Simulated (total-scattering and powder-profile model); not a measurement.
# How small crystallites broaden the lines of Ca₅Hg₃

Ca₅Hg₃ (space group C2/c, No. 15), with a = 16.722 Å, b = 8.225 Å, c = 8.226 Å and β = 119.5° (computed by DFT). The lines were simulated for Cu Kα₁ and Kα₂ radiation with everything equal but the crystallites: large ones, ones of 100 nm and 8 nm, and ones with a microstrain of 0.2 %. The left panel shows the shape that the simulation gives one line, without its neighbours; the right one shows the widths of all lines. All widths are those of the Kα₁ line alone; the Kα₂ line beside it widens the peak that is measured.

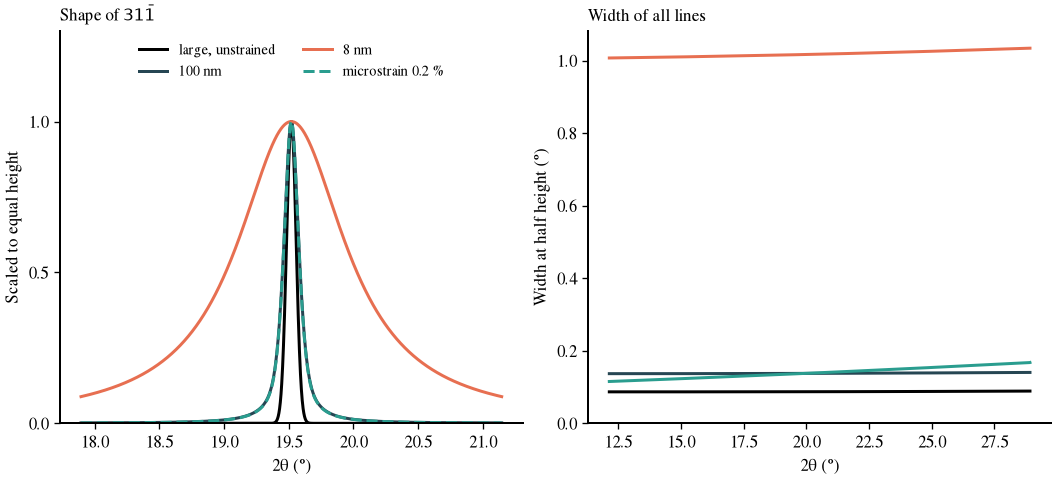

(311̄) at 19.5° is 0.087° wide for large, unstrained crystallites, which is the instrument's share, and 1.016° for crystallites of 8 nm. Scherrer's formula D = 0.9λ/(β cos θ), with the difference of 0.929° as β, gives 8.7 nm against the 8 nm put in; the two widths don't simply add, since the instrument's part is Gaussian and that of the size Lorentzian. Microstrain, a spread of the lattice constants, broadens lines by 4ε tan θ and so acts most at high angles (0.115° to 0.168° wide over this range at 0.2 %), while the size broadens them by 1/cos θ, nearly evenly at low angles. That difference tells the two apart. The structure is taken as given: this run doesn't tell whether it is the form that the compound takes at room conditions.
